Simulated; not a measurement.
## AlGaN2: 5 runs along one coordinate

System: AlGaN2 (4 atoms in the cell).
Method: DFT PBE, scalar-relativistic, plane waves, PAW, no spin polarisation.

The 5 runs differ only in the geometry, by a strain of the cell at fixed fractional positions. Against run 3, the strain is εxx = −0.85 η, εyy = −0.85 η and εzz = η. The structure derives from a Materials Project entry.

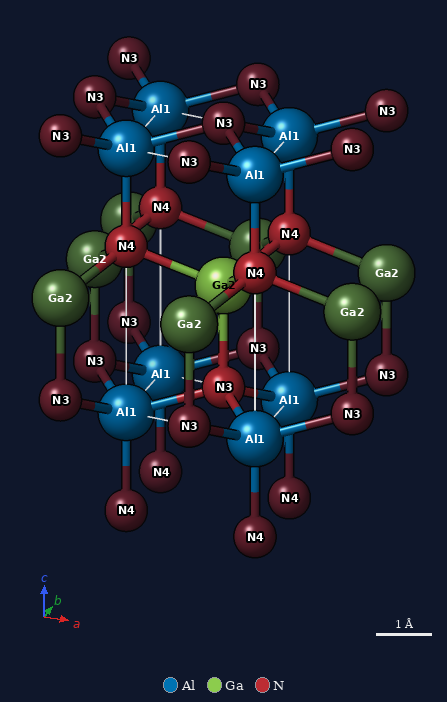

Figure 1. The structure of run 3 (ball-and-stick view of the cell of the calculation, seen slightly off an axis; neighbours outside the cell are drawn fainter; atoms are numbered from 1 in the order of the input).

### Input of run 3
```yaml
crystal:
  lattice:
    - [3.1721314644, 0.0, 0.0]
    - [-1.5860657322, 2.7471464323, 0.0]
    - [0.0, 0.0, 5.0056]
  atoms:
    - { symbol: Al, position: [0.0, 0.0, 0.9992699355] }
    - { symbol: Ga, position: [0.6666666667, 0.3333333333, 0.4972431078] }
    - { symbol: "N", position: [0.6666666667, 0.3333333333, 0.1117038913] }
    - { symbol: "N", position: [0.0, 0.0, 0.6281830753] }
basis:
  ecutwfc: 520.0
kpoints:
  mp_grid: { grid: [12, 12, 6] }
hamiltonian:
  xc: pbe
scf:
  occupations: { method: gaussian, width: 0.05 }
output:
  forces: true
  stress: true
  eigenvalues: true
```

Command:
```bash
dft run input.yaml --threads 1 --pin off --max-ram 2048MiB --backend cpu --events-out ev --progress --plain --runs-dir out
```

Lattice vectors (Å) and fractional positions of run 3:
```
   3.172131    0.000000    0.000000
  -1.586066    2.747146    0.000000
   0.000000    0.000000    5.005600
Al  0.000000  0.000000  0.999270
Ga  0.666667  0.333333  0.497243
N   0.666667  0.333333  0.111704
N   0.000000  0.000000  0.628183
```

Run 4 differs from it as follows:
```diff
-    - [3.1721314644, 0.0, 0.0]
-    - [-1.5860657322, 2.7471464323, 0.0]
-    - [0.0, 0.0, 5.0056]
+    - [3.0981, 0.0, 0.0]
+    - [-1.54905, 2.6830333035, 0.0]
+    - [0.0, 0.0, 5.1427537123]
```

### Results, with one run withheld

| run | strain parameter η (%) | free energy per atom, from the lowest run given (meV) | pressure (GPa) | gap on the mesh (eV) |
| --- | --- | --- | --- | --- |
| 1 | −5.4808 | 139.51 | 2.62 | 2.51 |
| 2 | −2.7385 | 44.23 | 2.99 | 2.72 |
| 3 | 0.0000 | 0.00 | 5.35 | 2.95 |
| 4 | 2.7404 | ? | ? | ? |
| 5 | 8.2192 | 203.05 | 25.92 | 2.43 |

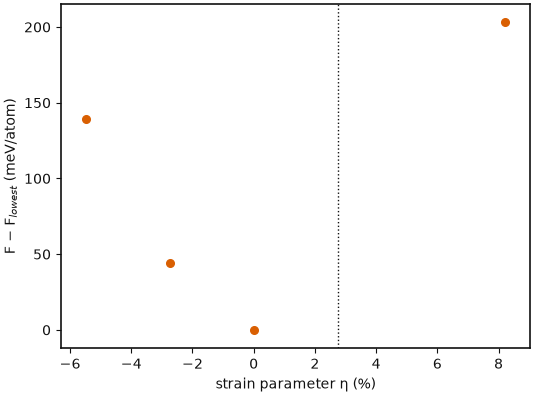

Figure 2. Free energy per atom of the runs given; the dotted line marks run 4.

Estimate the energy of run 4 from the others.

A quadratic polynomial in the coordinate, fitted to the 4 runs given, misses them by at most 1.25 meV per atom. With x = η − 0.0000, it reads F = 0.83669 − 5.396 x + 3.6486 x² (meV per atom). At run 4 it gives 13.45 meV per atom, and the run itself gives 8.99. The fit has its minimum at η = 0.7395 %. So low a polynomial doesn't follow these energies more closely. The gap on the mesh lies between 2.43 eV (run 5) and 2.95 eV (run 3); run 4 has 2.95 eV. These are gaps of this functional on this mesh, which can miss the band edges; they aren't the measured gap.

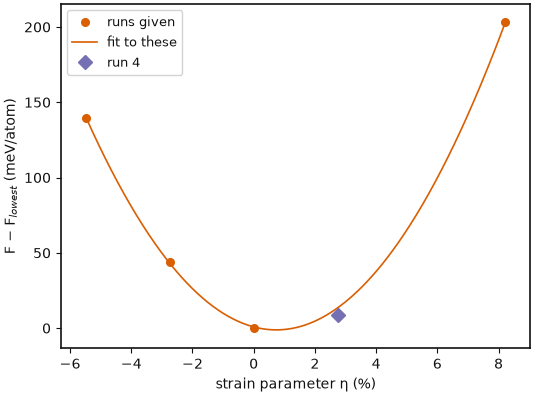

Figure 3. The fit and the withheld run.

### Output, shortened to warnings, some set-up lines, iterations and results (run 4)
```
Basis set: ecut = 520 eV, 1123 PW (Γ), exchange–correlation on 48×48×80 points (8 copies of the dense FFT grid, shifted against one another)
Symmetry: 6 space group operations
k-points: 100 of 864 (time reversal used)
Initial density: superposition of atomic densities (neutral atoms: chi_scale 0, normalization atom), corrected by the library's trained network
[...]
SCF iter   1: F=—  HF=-5092.066225 eV  |F-HF|=—  |Δ(HF+E_count)|=         —  Δρ=2.03e-3  dr2=3.66e-3  ethr=1.77e-3  ⟨swp⟩=5.2  Hψ=8566  notcnv=0
SCF iter   2: F=—  HF=-5092.065767 eV  |F-HF|=—  |Δ(HF+E_count)|=   4.58e-4  Δρ=8.19e-4  dr2=4.90e-4  ethr=1.41e-5  ⟨swp⟩=2.3  Hψ=3440  notcnv=0
SCF iter   3: F=—  HF=-5092.065718 eV  |F-HF|=—  |Δ(HF+E_count)|=   4.83e-5  Δρ=2.82e-4  dr2=6.40e-5  ethr=1.89e-6  ⟨swp⟩=2.8  Hψ=2892  notcnv=0
SCF iter   4: F=—  HF=-5092.065806 eV  |F-HF|=—  |Δ(HF+E_count)|=   8.73e-5  Δρ=1.18e-4  dr2=2.17e-6  ethr=2.46e-7  ⟨swp⟩=2.6  Hψ=2852  notcnv=0
SCF iter   5: F=—  HF=-5092.065808 eV  |F-HF|=—  |Δ(HF+E_count)|=   1.76e-6  Δρ=2.62e-5  dr2=1.27e-7  ethr=8.34e-9  ⟨swp⟩=2.9  Hψ=3306  notcnv=0
SCF iter   6: F=-5092.065808 eV  HF=-5092.065808 eV  |F-HF|=1.15e-8  |Δ(HF+E_count)|=   1.16e-7  Δρ=5.68e-6  dr2=1.01e-8  ethr=3.85e-10  ⟨swp⟩=5.0  Hψ=7925  notcnv=0
SCF 1 converged in 6 iterations: F = -5092.065808 eV  dr2 = 1.01e-8
SCF converged after 6 iterations
Free energy (F): -5092.065808 eV
Harris-Foulkes:  -5092.065808 eV  (|F-HF|=1.15e-8)
Internal energy: -5092.065808 eV  (E = F + TS)
E sigma→0 (E₀):  -5092.065808 eV
Fermi energy:    10.353596 eV
--- Per-component energies (eV) ---
  E_band       = 8.701622
  E_kinetic    = 408.419748
  E_local      = -2554.477266  (includes V_loc(G=0)·N_el)
  E_nonlocal   = 530.729742
  E_hartree    = 1164.094941
  E_xc         = -231.297997
  E_vxc        = -242.983320  (∫ρ·V_xc dr)
  E_paw        = -2715.927890  (= ΣΔE_a)
  E_vpaw       = -461.180247  (= ΣTr[D̂ρ^β])
  E_aug_tail   = 0.000006  (compensation charges beyond the density's cutoff)
  E_ewald      = -1693.607091
  E_smearing   = -0.000000  (= −TS)
  E_closure    = -0.000000  (closes the sum)
  Σ components = -5092.065808   (vs F -5092.065808, Δ=0.00e0)
--- Forces (eV/Å), atoms counted from 1 ---
  atom   1  Al    -0.00000000     0.00000000    -0.23034189
  atom   2  Ga    -0.00000000    -0.00000000    -0.30975448
  atom   3  N      0.00000000     0.00000000     0.23064953
  atom   4  N      0.00000000     0.00000000     0.30943834
  max |Σ_I F_I| component: 8.50e-6 eV/Å
--- Stress (GPa, compression-positive) ---
       13.228930       0.000000      -0.000000
        0.000000      13.228930      -0.000000
       -0.000000       0.000000       3.050406
  P = ⅓ Tr σ = 9.8361 GPa (98.361 kbar)
```

Run times: 5 timed runs behind this (PBE single point; inputs of 4 atoms) took 9.6 to 11 s of wall time each (median 11 s), on one thread of Arm Neoverse V1. The hosts were shared, so the times are rough. The program was a development build.
